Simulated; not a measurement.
# Relaxation around a Ga vacancy in Ga₂O₃

A Ga vacancy in Ga₂O₃, a crystal with space group R3̄c: charge state +1, in a supercell of 79 atoms. The atoms were relaxed with PBEsol.

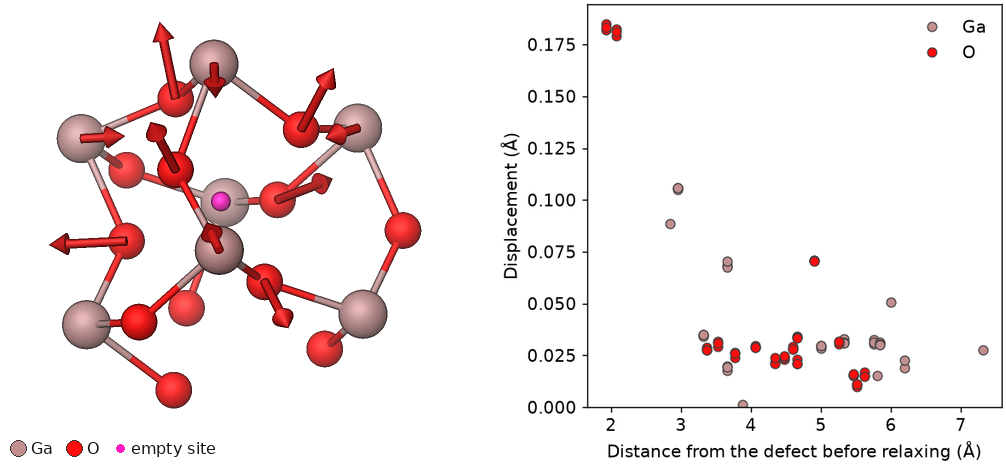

Left: the surroundings of the defect before relaxing, with arrows 8 times as long as the displacements. Right: how far each atom moves.

The nearest neighbours of the empty site are six O. Their distance from it grows from 2.00 to 2.18 Å on average. The largest displacement is 0.19 Å; beyond 5.0 Å, half the shortest distance between a defect and its periodic image, no atom moves by more than 0.06 Å.

Cost of the run (relaxation of atoms, PBEsol, Ga31O48, 79 atoms, charge +1, k-mesh 1×1×1, cutoff 420 eV): 2.1 min of wall time on 8 threads of Arm Neoverse V1, shared host.
